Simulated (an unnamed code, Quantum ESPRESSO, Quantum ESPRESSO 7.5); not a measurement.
**Ir(100), 7 layers: vacuum level and surface dipole**

How much energy does it take to lift an electron out of Ir(100), 7 layers, and how far do the settings matter?

Calculated with Quantum ESPRESSO 7.5; plane-wave DFT, PBE, GBRV ultrasoft pseudopotentials (geometry and cross-check by the unnamed code with PAW datasets; geometry under PBE).

**Measured values to reproduce.**

For Ir (clean (100) face, which reconstructs), “Anisotropic work function of elemental crystals” (2019, arxiv:1902.07811) quotes earlier work: work function (clean (100) face, which reconstructs) 5.96 eV.

### 1. Starting point

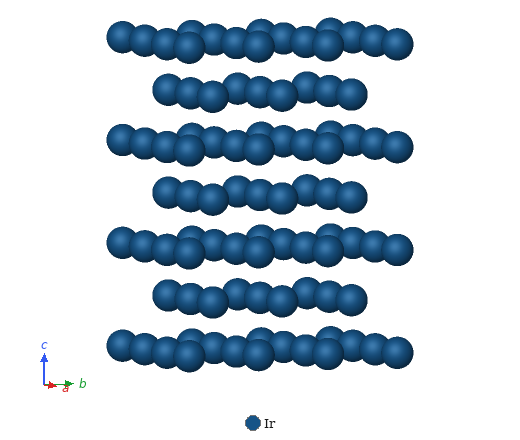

Start, viewed from the side, with the c axis up; iridium blue. 3×3×1 cells are drawn. Some periodic images of atoms are drawn too.

The cell holds 7 atoms: 7 Ir. Cell: a = 2.715 Å, b = 2.715 Å, c = 27.520 Å, α = 90.0°, β = 90.0°, γ = 90.0°. It derives from Ir. Vacuum lies along c.

### 2. Relaxation with the unnamed code

A relaxation in the unnamed code fixes the structure of this slab for the runs on it.

input.yaml reads:

```yaml
crystal:
  lattice:
    - [2.7152900398, 0.0, 0.0]
    - [0.0, 2.7152900398, 0.0]
    - [0.0, 0.0, 27.52]
  atoms:
    - { symbol: Ir, position: [0.0, 0.0, 0.2906976744] }
    - { symbol: Ir, position: [0.5, 0.5, 0.3604651163] }
    - { symbol: Ir, position: [0.0, 0.0, 0.4302325581] }
    - { symbol: Ir, position: [0.5, 0.5, 0.5] }
    - { symbol: Ir, position: [0.0, 0.0, 0.5697674419] }
    - { symbol: Ir, position: [0.5, 0.5, 0.6395348837] }
    - { symbol: Ir, position: [0.0, 0.0, 0.7093023256] }
kpoints:
  mp_grid: { grid: [10, 10, 1] }
hamiltonian:
  xc: pbe
scf:
  occupations: { method: fermi_dirac, width: 0.1 }
  convergence: { dr2_threshold: 1.0e-08 }
efield:
  axis: 3
  dipole_correction: true
  ramp_position: 0.97
  ramp_width: 0.04
relax:
  f_tol: 0.01
  constraints: [{ sites: [2, 3, 4] }]
output:
  write_potential: true
  write_density: true
  volumetric_format: npy
```

On the command line:

```sh
$ dft run input.yaml --threads 4 --pin off --max-ram 8192MiB --backend cpu --events-out ev --progress --plain --runs-dir out
```

Numbers of over 12 decimals in the logs are rounded to 6 here.

The program printed:

```text
Engine: dft, aarch64-unknown-linux-gnu
Pseudopotentials: kind: paw
Pseudopotential: Ir, paw, valence charge 17, recommended cutoff 420 eV (normal), Ir.paw
Functional definition: PBE
  parameter kappa = 0.804
  parameter beta = 0.066725
  exchange = pbe_x(kappa = kappa, mu = beta*pi^2/3)
  correlation = pbe_c(beta = beta)
Crystal: 7 atoms, lattice volume = 202.899 Å³
Basis set: ecut = 420 eV, 4031 PW (Γ), exchange–correlation on 40×40×384 points (8 copies of the dense FFT grid, shifted against one another)
Bands: 72, of which v1, the nominal top of the filled ones, is band 60 counted from 1 (59 counted from 0)
Symmetry: 8 space group operations
k-points: 21 of 100
Non-local potential: Ir, projectors of the file, l = 0: 3, l = 1: 2, l = 2: 2, l = 3: 1
PAW form: soft (Blöchl's): semilocal exchange-correlation on the pseudo side does not see the compensation charge
PAW one-centre angular grid: Ir, 590 points (default); XC on 64 Gauss nodes
Initial density: superposition of atomic densities (neutral atoms: chi_scale 0, normalization atom), corrected by the library's trained network
Initial wavefunctions: pseudopotential atomic-orbital guess
Functional: x = pbe(κ = 0.804, μ = 0.219515), c = pbe(β = 0.066725)
SCF iter   1: F=—  HF=-83544.702248 eV  |F-HF|=—  |Δ(HF+E_count)|=         —  Δρ=1.46e-2  dr2=9.08e0  ethr=1.77e-3  p=0.000 e·Å  D=6.47e-5 V/Å  ΔV_dip=-0.00 eV  dr2_dipole=3.76e-5  V_vac-E_F(+/−)=5.02/5.03 eV  ⟨swp⟩=7.4  Hψ=6294  notcnv=0  defer=9
efield: sawtooth ramp at fractional position 0.9700 (set: `efield.ramp_position`, or a place that a band, a saddle search or an elastic batch's reference lends), width 0.0400; the density the first Hamiltonian is built on has a dipole p = 0.000 e·Å; the dipole correction subtracts the counter field D = 6.47e-5 V/Å, which shifts the + side's vacuum level by -0.00 eV against the − side's; the planar-averaged density in the ramp window peaks in size at 2.2e-5 e/Å³
preconditioner: auto → LDOS  [metal: Δε(μ)=0.026 eV  Ē_g=6.475 eV  σ=0.100 eV  W_gap=0.07  n_scr=56 (ndim 8)  ℏωp=20.7 eV  f_vac=0.460  D(μ)=6.84/eV (n_scr^D=48)  β→1.0]
SCF iter   2: F=—  HF=-83544.577604 eV  |F-HF|=—  |Δ(HF+E_count)|=   1.25e-1  Δρ=3.21e-3  dr2=8.29e-2  ethr=1.77e-3  p=0.000 e·Å  D=3.61e-7 V/Å  ΔV_dip=-0.00 eV  dr2_dipole=2.42e-6  V_vac-E_F(+/−)=5.54/5.54 eV  ⟨swp⟩=2.5  Hψ=1807  notcnv=0  defer=20
SCF iter   3: F=—  HF=-83544.578325 eV  |F-HF|=—  |Δ(HF+E_count)|=   7.21e-4  Δρ=1.80e-3  dr2=1.97e-2  ethr=6.97e-5  p=0.000 e·Å  D=1.07e-5 V/Å  ΔV_dip=-0.00 eV  dr2_dipole=1.18e-6  V_vac-E_F(+/−)=5.49/5.49 eV  ⟨swp⟩=2.8  Hψ=2493  notcnv=0  defer=23
SCF iter   4: F=—  HF=-83544.574540 eV  |F-HF|=—  |Δ(HF+E_count)|=   3.78e-3  Δρ=3.47e-4  dr2=4.97e-4  ethr=1.66e-5  p=0.000 e·Å  D=4.40e-6 V/Å  ΔV_dip=-0.00 eV  dr2_dipole=9.48e-8  V_vac-E_F(+/−)=5.53/5.53 eV  ⟨swp⟩=2.1  Hψ=2228  notcnv=0  defer=23
SCF iter   5: F=—  HF=-83544.574594 eV  |F-HF|=—  |Δ(HF+E_count)|=   5.39e-5  Δρ=1.24e-4  dr2=1.05e-4  ethr=4.17e-7  p=-0.000 e·Å  D=-1.54e-6 V/Å  ΔV_dip=0.00 eV  dr2_dipole=3.02e-8  V_vac-E_F(+/−)=5.55/5.55 eV  ⟨swp⟩=3.0  Hψ=2881  notcnv=0  defer=23
SCF iter   6: F=—  HF=-83544.574574 eV  |F-HF|=—  |Δ(HF+E_count)|=   2.02e-5  Δρ=4.66e-5  dr2=1.57e-5  ethr=8.82e-8  p=-0.000 e·Å  D=-2.04e-6 V/Å  ΔV_dip=0.00 eV  dr2_dipole=5.84e-9  V_vac-E_F(+/−)=5.56/5.56 eV  ⟨swp⟩=2.0  Hψ=2205  notcnv=0  defer=23
SCF iter   7: F=—  HF=-83544.574578 eV  |F-HF|=—  |Δ(HF+E_count)|=   4.55e-6  Δρ=1.80e-5  dr2=9.97e-7  ethr=1.32e-8  p=-0.000 e·Å  D=-1.10e-6 V/Å  ΔV_dip=0.00 eV  dr2_dipole=7.12e-13  V_vac-E_F(+/−)=5.57/5.57 eV  ⟨swp⟩=2.4  Hψ=2301  notcnv=0  defer=23
SCF iter   8: F=—  HF=-83544.574548 eV  |F-HF|=—  |Δ(HF+E_count)|=   3.00e-5  Δρ=5.73e-6  dr2=7.61e-8  ethr=8.38e-10  p=-0.000 e·Å  D=-5.15e-7 V/Å  ΔV_dip=0.00 eV  dr2_dipole=2.55e-10  V_vac-E_F(+/−)=5.57/5.57 eV  ⟨swp⟩=2.5  Hψ=2431  notcnv=0  defer=21
SCF iter   9: F=-83544.574549 eV  HF=-83544.574549 eV  |F-HF|=3.54e-8  |Δ(HF+E_count)|=   3.36e-7  Δρ=1.67e-6  dr2=9.52e-9  ethr=8.40e-12  p=-0.000 e·Å  D=-2.22e-7 V/Å  ΔV_dip=0.00 eV  dr2_dipole=6.45e-11  V_vac-E_F(+/−)=5.57/5.57 eV  ⟨swp⟩=11.4  Hψ=11669  notcnv=0
SCF 1 converged in 9 iterations: F = -83544.574549 eV  dr2 = 9.52e-9
  greatest PAW one-centre occupation: 1.000 electrons in one spin orbital (limit 2), on the Ir atom at site 2 (counted from 0), in its partial waves of l = 0
relax step   1: F+E_penalty+E_count = -83544.57454874 eV  Δ(F+E_penalty+E_count) = +0.000e0 eV  max|allowed force component| = 9.273e-1 eV/Å  Δτ_max = 0.0000 Å  (9 SCF iters, accepted)
Initial density: handed on by an earlier stage of this run
Initial wavefunctions: those handed on with the density
iter 1 solved again at ethr=2.44e-4 eV; its pass at ethr=3.10e-3 eV (dr2=2.91e-1 eV) is discarded
SCF iter   1: F=—  HF=-83544.603250 eV  |F-HF|=—  |Δ(HF+E_count)|=         —  Δρ=7.09e-3  dr2=2.91e-1  ethr=2.44e-4  p=-0.000 e·Å  D=-2.91e-6 V/Å  ΔV_dip=0.00 eV  dr2_dipole=5.86e-8  V_vac-E_F(+/−)=5.53/5.53 eV  ⟨swp⟩=2.0  Hψ=5509  notcnv=0  defer=23
efield: sawtooth ramp at fractional position 0.9700 (set: `efield.ramp_position`, or a place that a band, a saddle search or an elastic batch's reference lends), width 0.0400; the density the first Hamiltonian is built on has a dipole p = -0.000 e·Å; the dipole correction subtracts the counter field D = -2.91e-6 V/Å, which shifts the + side's vacuum level by +0.00 eV against the − side's; the planar-averaged density in the ramp window peaks in size at 8.8e-6 e/Å³
preconditioner: auto → LDOS  [metal: Δε(μ)=0.015 eV  Ē_g=6.608 eV  σ=0.100 eV  W_gap=0.04  n_scr=56 (ndim 8)  ℏωp=20.7 eV  f_vac=0.463  D(μ)=7.50/eV (n_scr^D=66)  β→1.0]
SCF iter   2: F=—  HF=-83544.606649 eV  |F-HF|=—  |Δ(HF+E_count)|=   3.40e-3  Δρ=3.89e-3  dr2=7.29e-2  ethr=2.44e-4  p=0.000 e·Å  D=4.92e-5 V/Å  ΔV_dip=-0.00 eV  dr2_dipole=7.07e-5  V_vac-E_F(+/−)=5.55/5.55 eV  ⟨swp⟩=2.1  Hψ=2392  notcnv=0  defer=23
SCF iter   3: F=—  HF=-83544.586765 eV  |F-HF|=—  |Δ(HF+E_count)|=   1.99e-2  Δρ=7.23e-4  dr2=1.48e-3  ethr=6.13e-5  p=0.000 e·Å  D=3.07e-5 V/Å  ΔV_dip=-0.00 eV  dr2_dipole=2.10e-5  V_vac-E_F(+/−)=5.58/5.58 eV  ⟨swp⟩=2.8  Hψ=2829  notcnv=0  defer=23
SCF iter   4: F=—  HF=-83544.586604 eV  |F-HF|=—  |Δ(HF+E_count)|=   1.60e-4  Δρ=2.27e-4  dr2=1.23e-4  ethr=1.24e-6  p=0.000 e·Å  D=1.42e-5 V/Å  ΔV_dip=-0.00 eV  dr2_dipole=4.52e-6  V_vac-E_F(+/−)=5.58/5.58 eV  ⟨swp⟩=2.5  Hψ=2777  notcnv=0  defer=23
[...]
SCF iter   4: F=—  HF=-83544.630582 eV  |F-HF|=—  |Δ(HF+E_count)|=   1.30e-4  Δρ=9.69e-5  dr2=2.31e-5  ethr=5.62e-7  p=-0.000 e·Å  D=-1.08e-6 V/Å  ΔV_dip=0.00 eV  dr2_dipole=5.55e-8  V_vac-E_F(+/−)=5.59/5.59 eV  ⟨swp⟩=2.3  Hψ=2419  notcnv=0  defer=25
SCF iter   5: F=—  HF=-83544.630541 eV  |F-HF|=—  |Δ(HF+E_count)|=   4.06e-5  Δρ=3.27e-5  dr2=3.26e-6  ethr=1.94e-8  p=-0.000 e·Å  D=-1.37e-6 V/Å  ΔV_dip=0.00 eV  dr2_dipole=1.11e-8  V_vac-E_F(+/−)=5.59/5.59 eV  ⟨swp⟩=2.3  Hψ=2305  notcnv=0  defer=25
SCF iter   6: F=—  HF=-83544.630532 eV  |F-HF|=—  |Δ(HF+E_count)|=   9.09e-6  Δρ=1.17e-5  dr2=4.43e-7  ethr=2.74e-9  p=-0.000 e·Å  D=-1.27e-6 V/Å  ΔV_dip=0.00 eV  dr2_dipole=9.41e-11  V_vac-E_F(+/−)=5.59/5.59 eV  ⟨swp⟩=2.2  Hψ=2258  notcnv=0  defer=25
SCF iter   7: F=—  HF=-83544.630532 eV  |F-HF|=—  |Δ(HF+E_count)|=   2.90e-7  Δρ=3.33e-6  dr2=2.37e-8  ethr=3.73e-10  p=-0.000 e·Å  D=-1.23e-6 V/Å  ΔV_dip=0.00 eV  dr2_dipole=2.79e-11  V_vac-E_F(+/−)=5.59/5.59 eV  ⟨swp⟩=2.6  Hψ=2500  notcnv=0  defer=25
SCF iter   8: F=-83544.630532 eV  HF=-83544.630532 eV  |F-HF|=6.24e-9  |Δ(HF+E_count)|=   1.25e-8  Δρ=8.85e-7  dr2=3.04e-9  ethr=8.40e-12  p=-0.000 e·Å  D=-1.22e-6 V/Å  ΔV_dip=0.00 eV  dr2_dipole=1.76e-11  V_vac-E_F(+/−)=5.59/5.59 eV  ⟨swp⟩=11.0  Hψ=11081  notcnv=0
SCF 3 converged in 8 iterations: F = -83544.630532 eV  dr2 = 3.04e-9
  greatest PAW one-centre occupation: 1.000 electrons in one spin orbital (limit 2), on the Ir atom at site 3 (counted from 0), in its partial waves of l = 0
relax step   3: F+E_penalty+E_count = -83544.63053216 eV  Δ(F+E_penalty+E_count) = -4.392e-2 eV  max|allowed force component| = 3.839e-2 eV/Å  Δτ_max = 0.0294 Å  (8 SCF iters, accepted)
SCF iter   1: F=—  HF=-83544.630686 eV  |F-HF|=—  |Δ(HF+E_count)|=         —  Δρ=2.78e-4  dr2=2.16e-4  ethr=9.54e-6  p=-0.000 e·Å  D=-1.25e-6 V/Å  ΔV_dip=0.00 eV  dr2_dipole=2.83e-13  V_vac-E_F(+/−)=5.59/5.59 eV  ⟨swp⟩=2.1  Hψ=2653  notcnv=0  defer=25
efield: sawtooth ramp at fractional position 0.9700 (set: `efield.ramp_position`, or a place that a band, a saddle search or an elastic batch's reference lends), width 0.0400; the density the first Hamiltonian is built on has a dipole p = -0.000 e·Å; the dipole correction subtracts the counter field D = -1.25e-6 V/Å, which shifts the + side's vacuum level by +0.00 eV against the − side's; the planar-averaged density in the ramp window peaks in size at 7.9e-6 e/Å³
preconditioner: auto → LDOS  [metal: Δε(μ)=0.029 eV  Ē_g=6.565 eV  σ=0.100 eV  W_gap=0.07  n_scr=56 (ndim 8)  ℏωp=20.7 eV  f_vac=0.461  D(μ)=7.38/eV (n_scr^D=58)  β→1.0]
SCF iter   2: F=—  HF=-83544.630665 eV  |F-HF|=—  |Δ(HF+E_count)|=   2.09e-5  Δρ=8.67e-5  dr2=5.05e-5  ethr=1.82e-7  p=-0.000 e·Å  D=-3.77e-6 V/Å  ΔV_dip=0.00 eV  dr2_dipole=1.88e-7  V_vac-E_F(+/−)=5.58/5.58 eV  ⟨swp⟩=2.5  Hψ=2659  notcnv=0  defer=25
SCF iter   3: F=—  HF=-83544.630643 eV  |F-HF|=—  |Δ(HF+E_count)|=   2.19e-5  Δρ=5.44e-5  dr2=1.40e-5  ethr=4.24e-8  p=-0.000 e·Å  D=-2.08e-6 V/Å  ΔV_dip=0.00 eV  dr2_dipole=1.77e-8  V_vac-E_F(+/−)=5.58/5.58 eV  ⟨swp⟩=2.2  Hψ=2351  notcnv=0  defer=25
SCF iter   4: F=—  HF=-83544.630640 eV  |F-HF|=—  |Δ(HF+E_count)|=   2.88e-6  Δρ=1.73e-5  dr2=1.04e-6  ethr=1.18e-8  p=-0.000 e·Å  D=-1.47e-6 V/Å  ΔV_dip=0.00 eV  dr2_dipole=6.70e-10  V_vac-E_F(+/−)=5.58/5.58 eV  ⟨swp⟩=2.9  Hψ=2595  notcnv=0  defer=25
SCF iter   5: F=—  HF=-83544.630617 eV  |F-HF|=—  |Δ(HF+E_count)|=   2.31e-5  Δρ=4.13e-6  dr2=6.80e-8  ethr=8.75e-10  p=-0.000 e·Å  D=-1.32e-6 V/Å  ΔV_dip=0.00 eV  dr2_dipole=2.01e-11  V_vac-E_F(+/−)=5.58/5.58 eV  ⟨swp⟩=2.1  Hψ=2638  notcnv=0  defer=25
SCF iter   6: F=-83544.630617 eV  HF=-83544.630617 eV  |F-HF|=5.76e-9  |Δ(HF+E_count)|=   1.07e-8  Δρ=1.03e-6  dr2=4.15e-9  ethr=8.40e-12  p=-0.000 e·Å  D=-1.28e-6 V/Å  ΔV_dip=0.00 eV  dr2_dipole=1.12e-13  V_vac-E_F(+/−)=5.58/5.58 eV  ⟨swp⟩=11.2  Hψ=11592  notcnv=0
SCF 4 converged in 6 iterations: F = -83544.630617 eV  dr2 = 4.15e-9
  greatest PAW one-centre occupation: 1.000 electrons in one spin orbital (limit 2), on the Ir atom at site 5 (counted from 0), in its partial waves of l = 0
relax step   4: F+E_penalty+E_count = -83544.63061716 eV  Δ(F+E_penalty+E_count) = -8.501e-5 eV  max|allowed force component| = 5.104e-3 eV/Å  Δτ_max = 0.0039 Å  (6 SCF iters, accepted)
NSCF: frozen V_eff on 21 k-points
the band table was solved once a step of the walk had ended and its energy, with any forces and stress, was formed, with the checks that follow a solve (7391 applications of the Hamiltonian). They found nothing against the state; the energy, forces and stress were not computed again (output.eigenvalues in the input reference)
WARN: The output density's exchange-correlation potential varies sharply where the density is thin. Do not read a vacuum level from v_tot or v_xc, or from such a field of the output density. On a cell that repeats whose density bears no net charge and no dipole along the vacuum's axis use v_es (v_loc + v_h of the components); under efield.dipole_correction with no amplitude use v_es + v_field, which holds any externa [...]
SCF converged after 6 iterations
Free energy (F): -83544.630617 eV
Harris-Foulkes:  -83544.630617 eV  (|F-HF|=5.76e-9)
Internal energy: -83544.383734 eV  (E = F + TS)
E sigma→0 (E₀):  -83544.507175 eV
Entropy (-TS):   -0.246884 eV (-35.269 meV/atom)
Fermi energy:    9.712535 eV
Dipole field:    D = -0.000001 V/Å  (p = -0.000001 e·Å, saw-weighted, corrected)
Work function:   Φ+ = 5.5840 eV   Φ− = 5.5840 eV
Levels:          The Fermi level and band energies are counted from a zero that moves with the ramp; work functions are not
--- Per-component energies (eV) ---
  E_band       = -2460.048691
  E_kinetic    = 4356.641094
  E_local      = -217746.901227  (includes V_loc(G=0)·N_el)
  E_nonlocal   = 510.365383
  E_hartree    = 107069.667180
  E_xc         = -1872.282634
  E_vxc        = -2095.827422  (∫ρ·V_xc dr)
  E_paw        = -64564.180896  (= ΣΔE_a)
  E_vpaw       = -1623.653252  (= ΣTr[D̂ρ^β])
  E_aug_tail   = 0.000393  (compensation charges beyond the density's cutoff)
  E_efield     = 0.000000  (sawtooth field / dipole correction)
  E_vefield    = 0.000027  (∫n·V_field dr)
  E_ewald      = 88702.306974
  E_smearing   = -0.246884  (= −TS)
  E_closure    = -0.000000  (closes the sum)
  Σ components = -83544.630617   (vs F -83544.630617, Δ=0.00e0)
--- Forces (eV/Å), atoms counted from 1 ---
  atom   1  Ir    -0.00000000     0.00000000    -0.00510369
  atom   2  Ir     0.00000000     0.00000000    -0.00496851
  atom   3  Ir    -0.00000000     0.00000000    -0.42519830
  atom   4  Ir    -0.00000000     0.00000000     0.00000012
  atom   5  Ir     0.00000000     0.00000000     0.42519972
  atom   6  Ir    -0.00000000     0.00000000     0.00496859
  atom   7  Ir    -0.00000000     0.00000000     0.00510203
  max |Σ_I F_I| component: 3.29e-8 eV/Å
--- Band table (eV; the first three rows and the last of 21) ---
  k-point 0: bands = [... 56 lower, 8.9189, 8.9420, 9.2152, 9.4882, 9.4882, 9.7459, 10.2592, 10.4654, ... 8 higher]
  k-point 1: bands = [... 56 lower, 8.6598, 8.7523, 9.0751, 9.2525, 9.4470, 9.4771, 9.8026, 10.0707, ... 8 higher]
  k-point 2: bands = [... 56 lower, 8.5281, 8.6898, 8.7354, 8.8499, 9.0372, 9.5327, 9.8040, 10.2155, ... 8 higher]
  k-point 20: bands = [... 56 lower, 11.1738, 11.2032, 11.2033, 11.2648, 11.2677, 11.9071, 11.9071, 12.4786, ... 8 higher]
--- Relaxed structure (4 steps of the walk, 4 accepted, 0 SCFs on fresh bases) ---
  F+E_penalty+E_count = -83544.63061716 eV   max|allowed force component| = 5.104e-3 eV/Å
  atoms:
    - { symbol: Ir, position: [0, 0.0, 0.291340] }
    - { symbol: Ir, position: [0.5, 0.5, 0.358702] }
    - { symbol: Ir, position: [0.0, 0.0, 0.4302325581] }
    - { symbol: Ir, position: [0.5, 0.5, 0.5] }
    - { symbol: Ir, position: [0.0, 0.0, 0.5697674419] }
    - { symbol: Ir, position: [0.5, 0.5, 0.641298] }
    - { symbol: Ir, position: [0, 0.0, 0.708660] }
```

The job ended after 54 s (4 threads of Arm Neoverse N1, shared host; peak memory 0.7 GiB; 3.5 min of CPU time).

Step by step:

```csv
step,energy less that of the first step (eV),largest force component (eV/Å)
1,0.0000,0.9273
2,-0.0121,0.8315
3,-0.0560,0.0384
4,-0.0561,0.0051
```

Forces are held to the 8 operations that the run works with; a distortion that breaks them can't arise in this run.

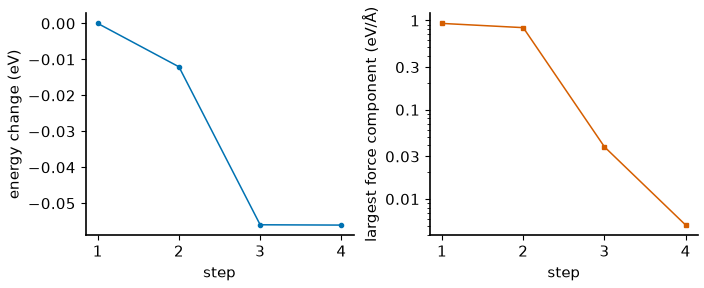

Energy and largest force along the relaxation.

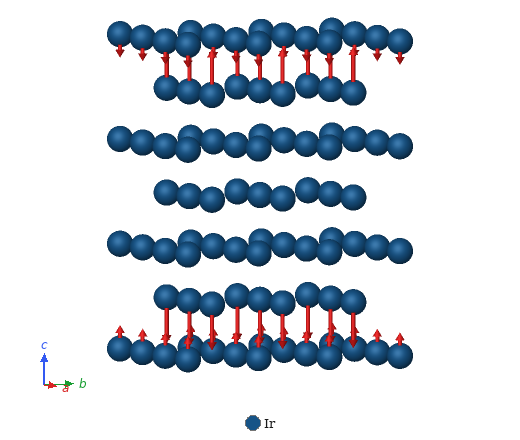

Displacements in the relaxation, exaggerated; the longest in the cell stands for 0.05 Å. 3×3×1 cells are drawn. Some periodic images of atoms are drawn too.

The atoms that moved most (Å):

```csv
atom,dx,dy,dz,length
Ir6,0.000,0.000,0.049,0.049
Ir2,0.000,0.000,-0.049,0.049
Ir1,0.000,0.000,0.018,0.018
Ir7,0.000,0.000,-0.018,0.018
```

The relaxation lowers the energy by 8 meV an atom. Held were the atoms numbered 3, 4 and 5; the forces quoted are those on the free ones.

Numbers from this step:

- free energy: -83544.6306 eV
- energy at zero smearing: -83544.5072 eV
- smearing term TS: 0.2469 eV
- Fermi energy: 9.713 eV
- symmetry operations: 8
- work function of the upper face: 5.584 eV
- work function of the lower face: 5.584 eV
- dipole along the normal: -9.34e-7 e·Å

[end of part 1 of 6]

[Logs are printed without paths, hosts, clocks, repeated set-up lines and the standing remarks that a program may print on its own settings, such as how far it seeks lower states.]

[Hosts, paths, dates, database ids (printed as entryN), source tags and the programs' standing remarks are cut or masked in the printed files.]

[Maps of the electrostatic potential energy from the unnamed code leave out the sawtooth potential of an applied field or a dipole correction, so their vacuum need not be flat; planar profiles and work functions include it.]
